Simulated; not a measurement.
# Cu₃Pd: zone-centre modes as displacements

Cu₃Pd in the cubic space group Pm3̄m, with a = 3.612 Å. The arrows show how the atoms move in three of the vibrations at the zone centre; half a period later all arrows turn round. Modes computed with LDA by density-functional perturbation theory on 2 × 2 × 2 wavevectors (a plane-wave cutoff of 420 eV and 8 × 8 × 8 k-points), at the computed lattice constants.

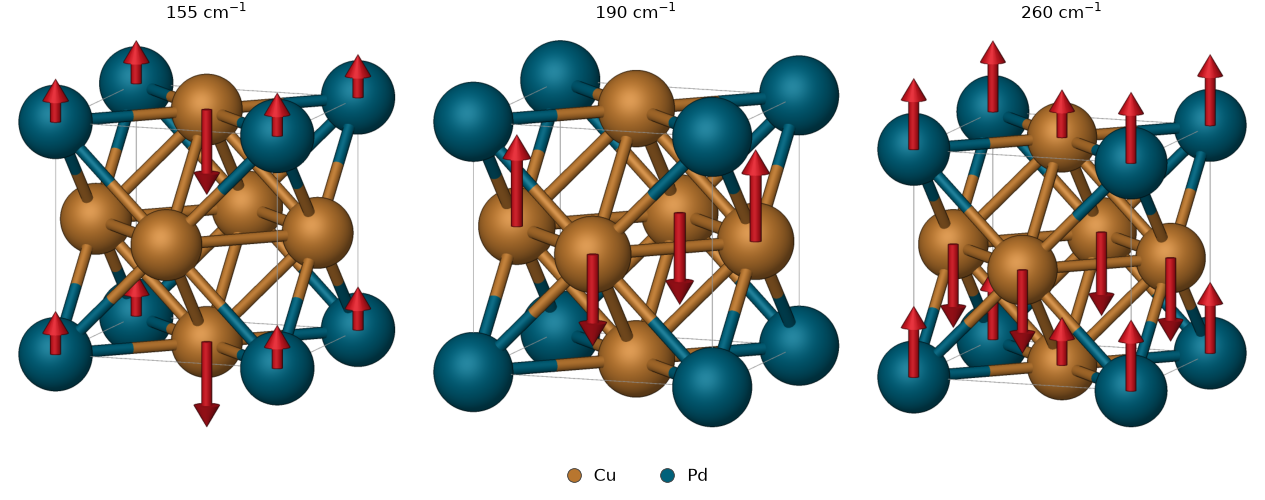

The mode at 155 cm⁻¹ is threefold, so the motion can also point elsewhere; in it Cu has 70 % of the kinetic energy. The mode at 190 cm⁻¹ is threefold, so the motion can also point elsewhere; in it the Pd atom stays at rest and the Cu atoms move. The mode at 260 cm⁻¹ is threefold, so the motion can also point elsewhere; in it Cu has 66 % of the kinetic energy.

Run time: 16 min on 2 threads of Arm Neoverse V1, shared host (DFPT phonons, LDA, Cu3Pd, 4 atoms, k-mesh 8×8×8, cutoff 420 eV, q-mesh 2×2×2).
